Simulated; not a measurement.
# C₂H₂BFO₂: a spread of methods and bases, part 2 of 2

Gaussian basis; the settings change from run to run.

### Step 7. r2SCAN50/STO-3G

Set apart from the defaults: charge -1, multiplicity 2, coordinates scaled by 1.12, D3(BJ) with three-body dispersion, the search for lower states set to light.

in.yaml reads:

```yaml
crystal:
  periodic: [false, false, false]
  atoms:
    - {symbol: F, position_ang: [0.373192, -0.834083, 2.731716]}
    - {symbol: B, position_ang: [0.189516, -0.413066, 1.335343]}
    - {symbol: O, position_ang: [1.319724, -0.357411, 0.292997]}
    - {symbol: C, position_ang: [0.625477, 0.137178, -0.991899]}
    - {symbol: C, position_ang: [-0.824556, 0.362348, -0.733304]}
    - {symbol: O, position_ang: [-1.156756, 0.026905, 0.734588]}
    - {symbol: H, position_ang: [1.295966, 0.273052, -1.984862]}
    - {symbol: H, position_ang: [-1.719524, 0.741235, -1.447073]}
basis:
  gaussian: {orbitals: STO-3G}
total_charge: -1
magnetization: {spin_polarized: true, initial_magnetization: 1}
hamiltonian: {xc: {name: r2SCAN50}, dispersion: d3bjatm}
scf: {lower_state_search: light}
```

Run with:

```console
$ dft run in.yaml --threads 2 --pin off --events-out ev --progress --plain --max-ram 4352MiB
```

What it wrote (excerpt; [...] marks lines left out):

```text
Functional definition: r2SCAN50
  name "r2SCAN50"
  cite "Bursch, Neugebauer, Ehlert & Grimme, J. Chem. Phys. 156, 134105 (2022) doi:10.1063/5.0086040"
  cite "Furness, Kaplan, Ning, Perdew & Sun, J. Phys. Chem. Lett. 11, 8208 (2020) doi:10.1021/acs.jpclett.0c02405"
  cite "Furness, Kaplan, Ning, Perdew & Sun, J. Phys. Chem. Lett. 11, 9248 (2020) doi:10.1021/acs.jpclett.0c03077"
  parent r2scan
[...]
460 factors; integrals over basis functions are off by at most 3.7e-5 eV
[...]
mean field -9453.75911660 eV, -347.4192395470 hartree, gradient 3.4e-5 eV, S^2 0.774026; 0 other end points of the search recorded, 0 dependent functions left out
reference -9453.75911951 eV, -347.4192396541 hartree; 23, 22 occupied and 9, 10 virtual orbitals, 460 factors
Total energy: -9453.80513097 eV, -347.4209305437 hartree
```

Run time: 2.1 s. Hardware: 2 threads of Arm Neoverse V2, shared host.

⟨S²⟩ 0.774.

### Step 8. RPA/def2-mTZVP

Set apart from the defaults: charge +1, multiplicity 2, restricted open-shell orbitals, density fitting with cc-pVTZ-jkfit, correlated electrons set to outside_noble_gas.

in.yaml reads:

```yaml
crystal:
  periodic: [false, false, false]
  atoms:
    - {symbol: F, position_ang: [0.333207, -0.744717, 2.439032]}
    - {symbol: B, position_ang: [0.169211, -0.368809, 1.192270]}
    - {symbol: O, position_ang: [1.178325, -0.319117, 0.261604]}
    - {symbol: C, position_ang: [0.558462, 0.122480, -0.885624]}
    - {symbol: C, position_ang: [-0.736211, 0.323525, -0.654735]}
    - {symbol: O, position_ang: [-1.032818, 0.024022, 0.655882]}
    - {symbol: H, position_ang: [1.157113, 0.243797, -1.772198]}
    - {symbol: H, position_ang: [-1.535289, 0.661817, -1.292029]}
basis:
  gaussian: {orbitals: def2-mTZVP, fitting: {mean_field: cc-pVTZ-jkfit}}
total_charge: 1
magnetization: {spin_polarized: false, initial_magnetization: 1}
hamiltonian: {xc: {name: HF}}
correlation: {method: rpa, electrons: outside_noble_gas}
```

Launched as before.

What it wrote:

```text
Functional definition: HF
  name "HF"
  cite "Fock, Z. Phys. 61, 126 (1930) doi:10.1007/BF01340294"
  parent pbe
  exchange = exact_x
  correlation = 0
534 factors; integrals over basis functions are off by at most 2.3e-1 eV
mean field evaluation 1: about -9536.8815 eV, gradient 5.8e1 eV
mean field evaluation 2: about -9540.3701 eV, gradient 3.9e1 eV
mean field evaluation 4: about -9542.7591 eV, gradient 1.8e0 eV
mean field evaluation 8: about -9542.7711 eV, gradient 1.5e-6 eV
mean field -9542.77112167 eV, -350.6903703988 hartree, gradient 1.5e-6 eV, S^2 0.750000; 0 other end points of the search recorded, 0 dependent functions left out
mean field evaluation 16: about -9542.8448 eV, gradient 2.8e-4 eV
6 core orbitals not correlated: weight in the atoms' cores, before any rotation towards them, 1.000 or more for the frozen orbitals, at most 0.000 for the correlated occupied ones
reference -9542.77112167 eV, -350.6903703988 hartree; 16, 15 occupied and 108, 109 virtual orbitals, 534 factors
Total energy: -9568.70050475 eV, -351.6432576513 hartree
```

Run time: 1.6 s. Hardware: 2 threads of Arm Neoverse V2, shared host.

### Step 9. PBE0/ANO-RCC-VTZP

Options: charge -1, multiplicity 2.

Edit in.yaml of step 8 so:

```diff
@@ -12,6 +12,6 @@
 basis:
-  gaussian: {orbitals: def2-mTZVP, fitting: {mean_field: cc-pVTZ-jkfit}}
-total_charge: 1
-magnetization: {spin_polarized: false, initial_magnetization: 1}
-hamiltonian: {xc: {name: HF}}
-correlation: {method: rpa, electrons: outside_noble_gas}
+  gaussian: {orbitals: ANO-RCC-VTZP}
+total_charge: -1
+magnetization: {spin_polarized: true, initial_magnetization: 1}
+hamiltonian: {xc: {name: PBE0}}
+output: {forces: true}
```

Same command.

What it wrote (excerpt; [...] marks lines left out):

```text
Functional definition: PBE0
  name "PBE0"
  cite "Adamo & Barone, J. Chem. Phys. 110, 6158 (1999) doi:10.1063/1.478522"
  cite "Perdew, Burke & Ernzerhof, Phys. Rev. Lett. 77, 3865 (1996) doi:10.1103/PhysRevLett.77.3865"
  parent pbe
[...]
1461 factors; their error is unknown
[...]
mean field -9596.35267321 eV, -352.6594560990 hartree, gradient 1.9e-5 eV, S^2 0.750046; 3 other end points of the search recorded, 0 dependent functions left out
[...]
reference -9596.35270826 eV, -352.6594573870 hartree; 23, 22 occupied and 185, 186 virtual orbitals, 1461 factors
Total energy: -9596.35270826 eV, -352.6594573870 hartree
Relativity: scalar
Atom 0 at     0.333207    -0.744717     2.439032 Å, force     0.063116    -0.145119     0.480622 eV/Å
Atom 1 at     0.169211    -0.368809     1.192270 Å, force    -0.119356     0.275230    -0.909860 eV/Å
Atom 2 at     1.178325    -0.319117     0.261604 Å, force     0.055438    -0.158079     0.530454 eV/Å
Atom 3 at     0.558462     0.122480    -0.885624 Å, force    -0.292329     0.144750    -0.305656 eV/Å
Atom 4 at    -0.736211     0.323525    -0.654735 Å, force     0.200286     0.066575    -0.393494 eV/Å
Atom 5 at    -1.032818     0.024022     0.655882 Å, force     0.083269    -0.161362     0.525715 eV/Å
Atom 6 at     1.157113     0.243797    -1.772198 Å, force    -0.078253     0.001920     0.051006 eV/Å
Atom 7 at    -1.535289     0.661817    -1.292029 Å, force     0.087830    -0.023914     0.021213 eV/Å
Dipole moment:     0.252211    -0.578314     1.917587 e Å
```

It took 24 s on 2 threads of Arm Neoverse V2, shared host; peak memory 0.81 GiB.

Largest force 0.958 eV/Å, ⟨S²⟩ 0.750.

### Step 10. r2SCAN50/def2-SVPD

This run has D4 dispersion.

Edit in.yaml of step 9 so:

```diff
@@ -12,6 +12,4 @@
 basis:
-  gaussian: {orbitals: ANO-RCC-VTZP}
-total_charge: -1
-magnetization: {spin_polarized: true, initial_magnetization: 1}
-hamiltonian: {xc: {name: PBE0}}
+  gaussian: {orbitals: def2-SVPD}
+hamiltonian: {xc: {name: r2SCAN50}, dispersion: d4}
 output: {forces: true}
```

The command is unchanged.

What it wrote (excerpt; [...] marks lines left out):

```text
Functional definition: r2SCAN50
  name "r2SCAN50"
  cite "Bursch, Neugebauer, Ehlert & Grimme, J. Chem. Phys. 156, 134105 (2022) doi:10.1063/5.0086040"
  cite "Furness, Kaplan, Ning, Perdew & Sun, J. Phys. Chem. Lett. 11, 8208 (2020) doi:10.1021/acs.jpclett.0c02405"
  cite "Furness, Kaplan, Ning, Perdew & Sun, J. Phys. Chem. Lett. 11, 9248 (2020) doi:10.1021/acs.jpclett.0c03077"
  parent r2scan
[...]
1426 factors; integrals over basis functions are off by at most 7.8e-4 eV
[...]
mean field -9582.95541987 eV, -352.1671161199 hartree, gradient 3.3e-5 eV, S^2 0.000000; 0 other end points of the search recorded, 0 dependent functions left out
[...]
reference -9582.95542870 eV, -352.1671164442 hartree; 22, 22 occupied and 123, 123 virtual orbitals, 1426 factors
Total energy: -9583.00254420 eV, -352.1688479068 hartree
Atom 0 at     0.333207    -0.744717     2.439032 Å, force    -0.057260     0.130743    -0.434473 eV/Å
Atom 1 at     0.169211    -0.368809     1.192270 Å, force    -0.018025     0.043231    -0.139713 eV/Å
Atom 2 at     1.178325    -0.319117     0.261604 Å, force    -0.851767     0.173623    -0.003604 eV/Å
Atom 3 at     0.558462     0.122480    -0.885624 Å, force     0.019429    -0.126680     0.451578 eV/Å
Atom 4 at    -0.736211     0.323525    -0.654735 Å, force     0.097437    -0.140871     0.437588 eV/Å
Atom 5 at    -1.032818     0.024022     0.655882 Å, force     0.811614    -0.083283    -0.299912 eV/Å
Atom 6 at     1.157113     0.243797    -1.772198 Å, force    -0.043942     0.008339     0.002065 eV/Å
Atom 7 at    -1.535289     0.661817    -1.292029 Å, force     0.042514    -0.005102    -0.013529 eV/Å
Dipole moment:    -0.067051     0.153674    -0.509738 e Å
```

It took 6 s on 2 threads of Arm Neoverse V2, shared host; peak memory 0.37 GiB.

Largest force 0.869 eV/Å, dipole 2.58 D.

### Step 11. All runs side by side

| level | charge | multiplicity | geometry | functions | energy (eV) | time |
| --- | --- | --- | --- | --- | --- | --- |
| B97/def2-TZVP | 0 | 3 | relaxed | 198 | -9593.256 | 14 s |
| PBE-QIDH/x2c-TZVPPall | 0 | 3 | shaken | 214 | -9589.811 | 33 s |
| RPBE/x2c-TZVPPall | 0 | 1 | relaxed | 214 | -9607.594 | 2.6 s |
| CCSD(T)/def2-mTZVPP | 0 | 1 | relaxed, point charge | 139 | -9580.264 | 30 s |
| wB97X-V/cc-pVDZ | 1 | 2 | relaxed | 94 | -9584.906 | 9.5 s |
| r2SCAN50/STO-3G | -1 | 2 | scaled | 32 | -9453.805 | 2.1 s |
| RPA/def2-mTZVP | 1 | 2 | relaxed | 130 | -9568.701 | 1.6 s |
| PBE0/ANO-RCC-VTZP | -1 | 2 | relaxed | 208 | -9596.353 | 24 s |
| r2SCAN50/def2-SVPD | 0 | 1 | relaxed | 145 | -9583.003 | 6 s |

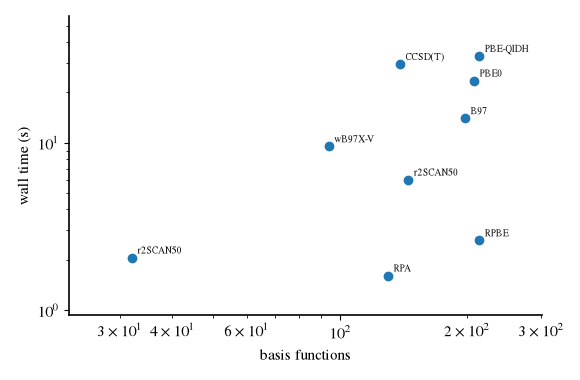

Wall time against the number of basis functions (shared host).

### Step 12. Results

This closing draws on all 2 parts.

```
                                         quantity                        value
                                             runs                            9
                                         quickest        RPA/def2-mTZVP, 1.6 s
                                          slowest  PBE-QIDH/x2c-TZVPPall, 33 s
spread of total energies, same state and geometry                      24.6 eV
                  dipole, same state and geometry               2.16 to 2.58 D
```

In words: Run time spans a factor of 21, from RPA/def2-mTZVP to PBE-QIDH/x2c-TZVPPall. The jobs differ in tasks and options as well as level. Total energies at one charge and spin differ by 25 eV between levels, so only differences within one level mean anything. At the PBE0-D4/def2-TZVP geometry and in the same state, runs without warnings or point charges leave forces up to 1.07 eV/Å (RPBE/x2c-TZVPPall).
